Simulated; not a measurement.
# SrCa3: energies, forces and stress near the listed structure

Aim: see how energy, forces, stress and gap of SrCa3 answer to moves of single atoms, swapped elements, other functionals. Nothing is relaxed unless a step says so.

Computed with an electronic-structure code (DFT PBEsol, scalar-relativistic, plane waves, PAW, unless a step's input says otherwise).

## (1) Starting point

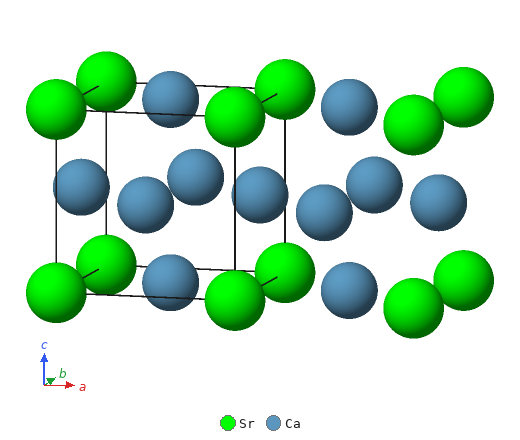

The starting structure, seen slightly off an axis (strontium green, calcium blue). 2×1×1 cells are drawn. Atoms on the faces are drawn again on the opposite ones.

Structure file:

```cif
data_structure
_symmetry_space_group_name_H-M 'Pm-3m'
_symmetry_Int_Tables_number 221
_cell_length_a 5.7168
_cell_length_b 5.7168
_cell_length_c 5.7168
_cell_angle_alpha 90.000
_cell_angle_beta 90.000
_cell_angle_gamma 90.000
_cell_volume 186.83
loop_
_atom_site_label
_atom_site_type_symbol
_atom_site_symmetry_multiplicity
_atom_site_Wyckoff_symbol
_atom_site_fract_x
_atom_site_fract_y
_atom_site_fract_z
_atom_site_occupancy
Sr1 Sr 1 a 0.00000 0.00000 0.00000 1
Ca1 Ca 3 c 0.00000 0.50000 0.50000 1
```

The structure comes from the Materials Project (structure only).

## (2) Substitution of an element, cell strained: Sr → Be, first probe

The change: Be takes all sites of Sr, and lengths are scaled by 0.918 as a first guess of the size; strain xx, yy, zz, yz, xz, xy = +3.6, +3.6, +3.6, +0.0, +0.0, +0.0 %.

The input, input.yaml:

```yaml
crystal:
  lattice:
    - [5.4375064558, 0.0, 0.0]
    - [0.0, 5.4375064558, 0.0]
    - [0.0, 0.0, 5.4375064558]
  atoms:
    - { symbol: Be, position: [0.0, 0.0, 0.0] }
    - { symbol: Ca, position: [0.0, 0.5, 0.5] }
    - { symbol: Ca, position: [0.5, 0.0, 0.5] }
    - { symbol: Ca, position: [0.5, 0.5, 0.0] }
basis:
  ecutwfc: 420
kpoints:
  mp_grid: { grid: [4, 4, 4] }
hamiltonian:
  xc: pbesol
scf:
  occupations: { method: gaussian, width: 0.1 }
output:
  forces: true
  stress: true
  eigenvalues: true
```

Launch:

```bash
dft run input.yaml --threads 1 --pin off --max-ram 1331MiB --backend cpu --events-out ev --progress --plain --runs-dir out
```

Log:

```text
[... 32 lines left out ...]
SCF 1 converged in 6 iterations: F = -5469.401171 eV  dr2 = 3.01e-8
SCF converged after 6 iterations
Free energy (F): -5469.401171 eV
Harris-Foulkes:  -5469.401171 eV  (|F-HF|=2.08e-9)
Internal energy: -5469.383331 eV  (E = F + TS)
E sigma→0 (E₀):  -5469.392251 eV
Entropy (-TS):   -0.017840 eV (-4.460 meV/atom)
Fermi energy:    3.759607 eV
--- Per-component energies (eV) ---
  E_band       = -561.500628
  E_kinetic    = 834.206531
  E_local      = -2761.312861  (includes V_loc(G=0)·N_el)
  E_nonlocal   = 197.983675
  E_hartree    = 940.497752
  E_xc         = -416.780702
  E_vxc        = -518.126428  (∫ρ·V_xc dr)
  E_paw        = -2566.903596  (= ΣΔE_a)
  E_vpaw       = -195.248957  (= ΣTr[D̂ρ^β])
  E_aug_tail   = -0.000017  (compensation charges beyond the density's cutoff)
  E_ewald      = -1697.440027
  E_core_change = 0.365914  (= ΣΔE_core)
  E_smearing   = -0.017840  (= −TS)
  E_closure    = -0.000000  (closes the sum)
  Σ components = -5469.401171   (vs F -5469.401171, Δ=0.00e0)
--- Forces (eV/Å), atoms counted from 1 ---
  atom   1  Be     0.00000000     0.00000000    -0.00000000
  atom   2  Ca     0.00000000    -0.00000000     0.00000000
  atom   3  Ca     0.00000000    -0.00000000     0.00000000
  atom   4  Ca     0.00000000     0.00000000     0.00000000
  max |Σ_I F_I| component: 6.76e-29 eV/Å
--- Stress (GPa, compression-positive) ---
       -4.370690       0.000000       0.000000
        0.000000      -4.370690       0.000000
        0.000000      -0.000000      -4.370690
  P = ⅓ Tr σ = -4.3707 GPa (-43.707 kbar)
--- Band table (eV; the first three rows and the last of 10) ---
  k-point 0: bands = ["-38.3538", "-38.3371", "-38.3371", "-19.4498", "-19.4498", "-19.4498", "-19.3877", "-19.3877", "-19.3877", "-19.3420", "-19.3420", "-19.3420", "-0.5143", "2.6227", "4.0906", "4.0906", "4.2973", "4.2973", "4.2973", "4.7167", "4.7167", "4.7167", "6.5472", "6.6592"]
  k-point 1: bands = ["-38.3516", "-38.3392", "-38.3371", "-19.4412", "-19.4412", "-19.4354", "-19.3905", "-19.3905", "-19.3883", "-19.3583", "-19.3479", "-19.3479", "-0.1901", "2.1251", "3.4189", "4.1356", "4.1356", "4.4133", "4.8410", "4.8894", "4.8894", "5.3247", "6.1305", "6.4429"]
  k-point 2: bands = ["-38.3482", "-38.3426", "-38.3370", "-19.4296", "-19.4296", "-19.4062", "-19.3961", "-19.3961", "-19.3894", "-19.3890", "-19.3539", "-19.3539", "0.5218", "1.0498", "3.7326", "4.0255", "4.0255", "4.9265", "5.0037", "5.0284", "5.0284", "5.3051", "5.9386", "6.1920"]
  k-point 9: bands = ["-38.3426", "-38.3426", "-38.3426", "-19.4817", "-19.4425", "-19.4425", "-19.4425", "-19.3518", "-19.3518", "-19.3518", "-19.3422", "-19.3422", "1.3871", "3.1945", "3.1945", "3.1945", "3.3186", "3.3186", "3.3186", "3.6458", "5.9238", "5.9238", "5.9238", "6.4494"]
```

Wall time 4 s (1 thread of an Arm CPU, shared host); peak memory 0.34 GiB.

## (3) One element swapped, cell strained: Sr → Be

input.yaml: that of step 2 with these lines changed.

```diff
@@ -13,3 +13,3 @@
 kpoints:
-  mp_grid: { grid: [4, 4, 4] }
+  mp_grid: { grid: [8, 8, 8] }
 hamiltonian:
```

Launch:

```bash
dft run input.yaml --threads 1 --pin off --max-ram 1331MiB --backend cpu --events-out ev --progress --plain --runs-dir out
```

Log:

```text
Warning: RAYON_NUM_THREADS=1 ignored (pool sized by the plan → 1); use --threads N
Engine: dft, aarch64-unknown-linux-gnu
Pseudopotentials: kind: paw
Pseudopotential: Be, paw, valence charge 2, recommended cutoff 420 eV (normal), Be.paw
Pseudopotential: Ca, paw, valence charge 10, recommended cutoff 420 eV (normal), Ca.paw
Functional definition: PBEsol
  exchange = pbesol_x
  correlation = pbesol_c
Crystal: 4 atoms, lattice volume = 160.768 Å³
Basis set: ecut = 420 eV, 3119 PW (Γ), exchange–correlation on 80×80×80 points (8 copies of the dense FFT grid, shifted against one another)
Bands: 20, of which v1, the nominal top of the filled ones, is band 16 counted from 1 (15 counted from 0)
Symmetry: 48 space group operations
Space group: Pm-3m (ITA 221), of the structure as read, at distance tolerance 5.4e-5 Å
k-points: 35 of 512
Non-local potential: Be, projectors of the file, l = 0: 2, l = 1: 2, l = 2: 1
Non-local potential: Ca, projectors of the file, l = 0: 3, l = 1: 2, l = 2: 2
PAW form: soft (Blöchl's): semilocal exchange-correlation on the pseudo side does not see the compensation charge
PAW frozen core: Be, regenerated for the run's functional, and the local potential with it (the file was generated under x = pbe(κ = 0.804, μ = 0.2195149727645171), c = pbe(β = 0.06672455060314922))
PAW frozen core: Ca, regenerated for the run's functional, and the local potential with it (the file was generated under x = pbe(κ = 0.804, μ = 0.2195149727645171), c = pbe(β = 0.06672455060314922))
PAW one-centre angular grid: Be, 110 points (default); XC on 64 Gauss nodes
PAW one-centre angular grid: Ca, 110 points (default); XC on 64 Gauss nodes
Initial density: superposition of atomic densities (neutral atoms: chi_scale 0, normalization atom), corrected by the library's trained network
Initial wavefunctions: pseudopotential atomic-orbital guess
Functional: x = pbesol(κ = 0.804, μ = 0.12345679012345678), c = pbesol(β = 0.046)
SCF iter   1: F=—  HF=-5469.342189 eV  |F-HF|=—  |Δ(HF+E_count)|=         —  Δρ=2.64e-3  dr2=2.40e-2  ethr=1.77e-3  ⟨swp⟩=8.1  Hψ=8420  notcnv=0
automatic band count: the SCF goes on with 24 bands, as 20 were too few: the levels above may hold too much charge
preconditioner: auto → Kerker (q_TF=auto, 2.085 Å⁻¹)  [metal: Δε(μ)=0.031 eV  Ē_g=2.971 eV  σ=0.100 eV  W_gap=0.17  n_scr=26 (ndim 8)  ℏωp=8.3 eV  f_vac=0.000  D(μ)=5.02/eV (n_scr^D=32)]
SCF iter   2: F=—  HF=-5469.338500 eV  |F-HF|=—  |Δ(HF+E_count)|=   3.69e-3  Δρ=1.49e-3  dr2=8.27e-3  ethr=7.49e-5  ⟨swp⟩=1.6  Hψ=1154  notcnv=0  defer=3
SCF iter   3: F=—  HF=-5469.336631 eV  |F-HF|=—  |Δ(HF+E_count)|=   1.87e-3  Δρ=2.60e-4  dr2=2.01e-4  ethr=2.58e-5  ⟨swp⟩=2.0  Hψ=928  notcnv=0  defer=3
SCF iter   4: F=—  HF=-5469.336641 eV  |F-HF|=—  |Δ(HF+E_count)|=   1.02e-5  Δρ=6.76e-5  dr2=1.43e-5  ethr=6.29e-7  ⟨swp⟩=2.5  Hψ=1126  notcnv=0  defer=3
SCF iter   5: F=—  HF=-5469.336577 eV  |F-HF|=—  |Δ(HF+E_count)|=   6.45e-5  Δρ=2.02e-5  dr2=9.17e-7  ethr=4.45e-8  ⟨swp⟩=2.5  Hψ=1149  notcnv=0  defer=3
SCF iter   6: F=-5469.336577 eV  HF=-5469.336577 eV  |F-HF|=8.98e-9  |Δ(HF+E_count)|=   6.51e-8  Δρ=4.15e-6  dr2=2.99e-8  ethr=3.13e-10  ⟨swp⟩=10.0  Hψ=4296  notcnv=0
SCF 1 converged in 6 iterations: F = -5469.336577 eV  dr2 = 2.99e-8
SCF converged after 6 iterations
Free energy (F): -5469.336577 eV
Harris-Foulkes:  -5469.336577 eV  (|F-HF|=8.98e-9)
Internal energy: -5469.310605 eV  (E = F + TS)
E sigma→0 (E₀):  -5469.323591 eV
Entropy (-TS):   -0.025972 eV (-6.493 meV/atom)
Fermi energy:    3.717506 eV
--- Per-component energies (eV) ---
  E_band       = -560.822669
  E_kinetic    = 834.385285
  E_local      = -2762.121913  (includes V_loc(G=0)·N_el)
  E_nonlocal   = 198.094885
  E_hartree    = 941.129793
  E_xc         = -416.805032
  E_vxc        = -518.162982  (∫ρ·V_xc dr)
  E_paw        = -2566.919494  (= ΣΔE_a)
  E_vpaw       = -195.276748  (= ΣTr[D̂ρ^β])
  E_aug_tail   = -0.000017  (compensation charges beyond the density's cutoff)
  E_ewald      = -1697.440027
  E_core_change = 0.365914  (= ΣΔE_core)
  E_smearing   = -0.025972  (= −TS)
  E_closure    = 0.000000  (closes the sum)
  Σ components = -5469.336577   (vs F -5469.336577, Δ=0.00e0)
--- Forces (eV/Å), atoms counted from 1 ---
  atom   1  Be    -0.00000000     0.00000000     0.00000000
  atom   2  Ca     0.00000000     0.00000000     0.00000000
  atom   3  Ca     0.00000000    -0.00000000     0.00000000
  atom   4  Ca     0.00000000     0.00000000     0.00000000
  max |Σ_I F_I| component: 7.11e-29 eV/Å
--- Stress (GPa, compression-positive) ---
       -4.233455       0.000000       0.000000
        0.000000      -4.233455       0.000000
        0.000000       0.000000      -4.233455
  P = ⅓ Tr σ = -4.2335 GPa (-42.335 kbar)
--- Band table (eV; the first three rows and the last of 35) ---
  k-point 0: bands = ["-38.3268", "-38.3101", "-38.3101", "-19.4242", "-19.4242", "-19.4242", "-19.3615", "-19.3615", "-19.3615", "-19.3163", "-19.3163", "-19.3163", "-0.5193", "2.6250", "4.0967", "4.0967", "4.2900", "4.2900", "4.2900", "4.7296", "4.7296", "4.7296", "6.5436", "6.6767"]
  k-point 1: bands = ["-38.3262", "-38.3106", "-38.3101", "-19.4218", "-19.4218", "-19.4204", "-19.3621", "-19.3621", "-19.3617", "-19.3206", "-19.3180", "-19.3180", "-0.4371", "2.5488", "3.5875", "4.1812", "4.2342", "4.2342", "4.7634", "4.7875", "4.7875", "4.8299", "6.5181", "6.6153"]
  k-point 2: bands = ["-38.3247", "-38.3122", "-38.3100", "-19.4156", "-19.4156", "-19.4097", "-19.3643", "-19.3643", "-19.3621", "-19.3326", "-19.3222", "-19.3222", "-0.1958", "2.1233", "3.4217", "4.1320", "4.1320", "4.4197", "4.8544", "4.8996", "4.8996", "5.3313", "6.1301", "6.4591"]
  k-point 34: bands = ["-38.3156", "-38.3156", "-38.3156", "-19.4567", "-19.4165", "-19.4165", "-19.4165", "-19.3255", "-19.3255", "-19.3255", "-19.3169", "-19.3169", "1.3720", "3.2022", "3.2022", "3.2022", "3.3111", "3.3111", "3.3111", "3.6526", "5.9400", "5.9400", "5.9400", "6.4664"]
```

It took 11 s on 1 thread of an Arm CPU, shared host; peak memory 0.41 GiB.

## (4) Substitution of an element, cell strained: Ca → Be, first probe

What differs from the listed cell: Be takes all sites of Ca, and lengths are scaled by 0.801 as a first guess of the size; strain xx, yy, zz, yz, xz, xy = +1.0, +1.0, +1.0, +0.0, +0.0, +0.0 %.

The input, input.yaml:

```yaml
crystal:
  lattice:
    - [4.624625109, 0.0, 0.0]
    - [0.0, 4.624625109, 0.0]
    - [0.0, 0.0, 4.624625109]
  atoms:
    - { symbol: Sr, position: [0.0, 0.0, 0.0] }
    - { symbol: Be, position: [0.0, 0.5, 0.5] }
    - { symbol: Be, position: [0.5, 0.0, 0.5] }
    - { symbol: Be, position: [0.5, 0.5, 0.0] }
basis:
  ecutwfc: 420
kpoints:
  mp_grid: { grid: [4, 4, 4] }
hamiltonian:
  xc: pbesol
scf:
  occupations: { method: gaussian, width: 0.1 }
output:
  forces: true
  stress: true
  eigenvalues: true
```

Launch:

```bash
dft run input.yaml --threads 1 --pin off --max-ram 1331MiB --backend cpu --events-out ev --progress --plain --runs-dir out
```

Log:

```text
[... 31 lines left out ...]
SCF 1 converged in 6 iterations: F = -3758.113763 eV  dr2 = 4.52e-8
SCF converged after 6 iterations
Free energy (F): -3758.113763 eV
Harris-Foulkes:  -3758.113763 eV  (|F-HF|=1.94e-8)
Internal energy: -3758.090022 eV  (E = F + TS)
E sigma→0 (E₀):  -3758.101893 eV
Entropy (-TS):   -0.023741 eV (-5.935 meV/atom)
Fermi energy:    3.677833 eV
--- Per-component energies (eV) ---
  E_band       = -130.397564
  E_kinetic    = 282.164115
  E_local      = -820.932090  (includes V_loc(G=0)·N_el)
  E_nonlocal   = 218.247952
  E_hartree    = 222.245066
  E_xc         = -219.036102
  E_vxc        = -209.147370  (∫ρ·V_xc dr)
  E_paw        = -2815.619039  (= ΣΔE_a)
  E_vpaw       = -45.220140  (= ΣTr[D̂ρ^β])
  E_aug_tail   = -0.000002  (compensation charges beyond the density's cutoff)
  E_ewald      = -625.322863
  E_core_change = 0.162941  (= ΣΔE_core)
  E_smearing   = -0.023741  (= −TS)
  E_closure    = 0.000000  (closes the sum)
  Σ components = -3758.113763   (vs F -3758.113763, Δ=0.00e0)
--- Forces (eV/Å), atoms counted from 1 ---
  atom   1  Sr    -0.00000000     0.00000000    -0.00000000
  atom   2  Be     0.00000000    -0.00000000    -0.00000000
  atom   3  Be    -0.00000000    -0.00000000    -0.00000000
  atom   4  Be     0.00000000     0.00000000     0.00000000
  max |Σ_I F_I| component: 5.42e-31 eV/Å
--- Stress (GPa, compression-positive) ---
       -7.645039       0.000000       0.000000
        0.000000      -7.645039       0.000000
       -0.000000       0.000000      -7.645039
  P = ⅓ Tr σ = -7.6450 GPa (-76.450 kbar)
--- Band table (eV; the first three rows and the last of 10) ---
  k-point 0: bands = ["-31.2038", "-13.2648", "-13.2648", "-13.2648", "-2.0290", "3.1431", "3.1431", "3.7395", "3.7395", "3.7395", "7.4314", "7.4314"]
  k-point 1: bands = ["-31.2029", "-13.2983", "-13.2611", "-13.2611", "-1.5876", "1.4436", "3.4505", "3.7773", "3.7773", "5.1661", "6.0682", "6.2306"]
  k-point 2: bands = ["-31.2020", "-13.3315", "-13.2573", "-13.2573", "-0.4634", "-0.2462", "3.7910", "3.7910", "4.0927", "4.8600", "5.8590", "5.8590"]
  k-point 9: bands = ["-31.1983", "-13.3146", "-13.3146", "-13.3146", "1.5800", "1.5800", "1.5800", "2.1304", "3.0792", "3.0792", "3.0792", "7.3993"]
```

It took 1.6 s on 1 thread of an Arm CPU, shared host; peak memory 0.29 GiB.

## (5) Substitution of an element, cell strained: Ca → Be

input.yaml: that of step 4 with these lines changed.

```diff
@@ -13,3 +13,3 @@
 kpoints:
-  mp_grid: { grid: [4, 4, 4] }
+  mp_grid: { grid: [10, 10, 10] }
 hamiltonian:
```

Launch:

```bash
dft run input.yaml --threads 1 --pin off --max-ram 1331MiB --backend cpu --events-out ev --progress --plain --runs-dir out
```

Log:

```text
Warning: RAYON_NUM_THREADS=1 ignored (pool sized by the plan → 1); use --threads N
Engine: dft, aarch64-unknown-linux-gnu
Pseudopotentials: kind: paw
Pseudopotential: Sr, paw, valence charge 10, recommended cutoff 420 eV (normal), Sr.paw
Pseudopotential: Be, paw, valence charge 2, recommended cutoff 420 eV (normal), Be.paw
Functional definition: PBEsol
  exchange = pbesol_x
  correlation = pbesol_c
Crystal: 4 atoms, lattice volume = 98.908 Å³
Basis set: ecut = 420 eV, 1935 PW (Γ), exchange–correlation on 64×64×64 points (8 copies of the dense FFT grid, shifted against one another)
Bands: 12, of which v1, the nominal top of the filled ones, is band 8 counted from 1 (7 counted from 0)
Symmetry: 48 space group operations
Space group: Pm-3m (ITA 221), of the structure as read, at distance tolerance 4.6e-5 Å
k-points: 56 of 1000
Non-local potential: Sr, projectors of the file, l = 0: 3, l = 1: 2, l = 2: 2
Non-local potential: Be, projectors of the file, l = 0: 2, l = 1: 2, l = 2: 1
PAW form: soft (Blöchl's): semilocal exchange-correlation on the pseudo side does not see the compensation charge
PAW frozen core: Sr, regenerated for the run's functional, and the local potential with it (the file was generated under x = pbe(κ = 0.804, μ = 0.2195149727645171), c = pbe(β = 0.06672455060314922))
PAW frozen core: Be, regenerated for the run's functional, and the local potential with it (the file was generated under x = pbe(κ = 0.804, μ = 0.2195149727645171), c = pbe(β = 0.06672455060314922))
PAW one-centre angular grid: Sr, 110 points (default); XC on 64 Gauss nodes
PAW one-centre angular grid: Be, 110 points (default); XC on 64 Gauss nodes
Initial density: superposition of atomic densities (neutral atoms: chi_scale 0, normalization atom), corrected by the library's trained network
Initial wavefunctions: pseudopotential atomic-orbital guess
Functional: x = pbesol(κ = 0.804, μ = 0.12345679012345678), c = pbesol(β = 0.046)
SCF iter   1: F=—  HF=-3758.154639 eV  |F-HF|=—  |Δ(HF+E_count)|=         —  Δρ=2.32e-3  dr2=7.22e-3  ethr=1.77e-3  ⟨swp⟩=6.4  Hψ=5073  notcnv=0
preconditioner: auto → Kerker (q_TF=auto, 2.014 Å⁻¹)  [metal: Δε(μ)=0.025 eV  Ē_g=3.758 eV  σ=0.100 eV  W_gap=0.14  n_scr=18 (ndim 8)  ℏωp=10.6 eV  f_vac=0.000  D(μ)=2.71/eV (n_scr^D=18)]
SCF iter   2: F=—  HF=-3758.154006 eV  |F-HF|=—  |Δ(HF+E_count)|=   6.32e-4  Δρ=1.46e-3  dr2=3.25e-3  ethr=4.51e-5  ⟨swp⟩=2.3  Hψ=1431  notcnv=0
SCF iter   3: F=—  HF=-3758.153296 eV  |F-HF|=—  |Δ(HF+E_count)|=   7.10e-4  Δρ=2.23e-4  dr2=4.82e-5  ethr=2.03e-5  ⟨swp⟩=2.2  Hψ=894  notcnv=0
SCF iter   4: F=—  HF=-3758.153256 eV  |F-HF|=—  |Δ(HF+E_count)|=   4.01e-5  Δρ=8.88e-5  dr2=8.54e-6  ethr=3.01e-7  ⟨swp⟩=2.4  Hψ=1063  notcnv=0
SCF iter   5: F=—  HF=-3758.153258 eV  |F-HF|=—  |Δ(HF+E_count)|=   2.24e-6  Δρ=1.31e-5  dr2=2.29e-7  ethr=5.34e-8  ⟨swp⟩=2.5  Hψ=918  notcnv=0
SCF iter   6: F=-3758.153258 eV  HF=-3758.153258 eV  |F-HF|=6.76e-9  |Δ(HF+E_count)|=   1.31e-8  Δρ=3.01e-6  dr2=1.99e-8  ethr=6.25e-10  ⟨swp⟩=7.0  Hψ=3677  notcnv=0
SCF 1 converged in 6 iterations: F = -3758.153258 eV  dr2 = 1.99e-8
SCF converged after 6 iterations
Free energy (F): -3758.153258 eV
Harris-Foulkes:  -3758.153258 eV  (|F-HF|=6.76e-9)
Internal energy: -3758.139778 eV  (E = F + TS)
E sigma→0 (E₀):  -3758.146518 eV
Entropy (-TS):   -0.013480 eV (-3.370 meV/atom)
Fermi energy:    3.535759 eV
--- Per-component energies (eV) ---
  E_band       = -130.978004
  E_kinetic    = 282.184255
  E_local      = -820.425450  (includes V_loc(G=0)·N_el)
  E_nonlocal   = 218.193464
  E_hartree    = 221.713800
  E_xc         = -219.033791
  E_vxc        = -209.139614  (∫ρ·V_xc dr)
  E_paw        = -2815.612133  (= ΣΔE_a)
  E_vpaw       = -45.220178  (= ΣTr[D̂ρ^β])
  E_aug_tail   = -0.000002  (compensation charges beyond the density's cutoff)
  E_ewald      = -625.322863
  E_core_change = 0.162941  (= ΣΔE_core)
  E_smearing   = -0.013480  (= −TS)
  E_closure    = -0.000000  (closes the sum)
  Σ components = -3758.153258   (vs F -3758.153258, Δ=0.00e0)
--- Forces (eV/Å), atoms counted from 1 ---
  atom   1  Sr     0.00000000     0.00000000    -0.00000000
  atom   2  Be     0.00000000     0.00000000     0.00000000
  atom   3  Be    -0.00000000    -0.00000000    -0.00000000
  atom   4  Be    -0.00000000     0.00000000     0.00000000
  max |Σ_I F_I| component: 9.86e-32 eV/Å
--- Stress (GPa, compression-positive) ---
       -7.745934      -0.000000       0.000000
       -0.000000      -7.745934       0.000000
        0.000000       0.000000      -7.745934
  P = ⅓ Tr σ = -7.7459 GPa (-77.459 kbar)
--- Band table (eV; the first three rows and the last of 56) ---
  k-point 0: bands = ["-31.2818", "-13.3399", "-13.3399", "-13.3399", "-2.0156", "3.1351", "3.1351", "3.7589", "3.7589", "3.7589", "7.4389", "7.4389"]
  k-point 1: bands = ["-31.2816", "-13.3463", "-13.3392", "-13.3392", "-1.9435", "2.6194", "3.1847", "3.7666", "3.7666", "4.2061", "6.9182", "6.9182"]
  k-point 2: bands = ["-31.2811", "-13.3630", "-13.3374", "-13.3374", "-1.7304", "1.8470", "3.3320", "3.7836", "3.7836", "4.8364", "6.4132", "6.4132"]
  k-point 55: bands = ["-31.2762", "-13.3895", "-13.3895", "-13.3895", "1.5912", "1.5912", "1.5912", "2.1896", "3.0731", "3.0731", "3.0731", "7.3637"]
```

Run time: 5.8 s. Hardware: 1 thread of an Arm CPU, shared host; peak memory 0.34 GiB.

[end of part 1 of 2]
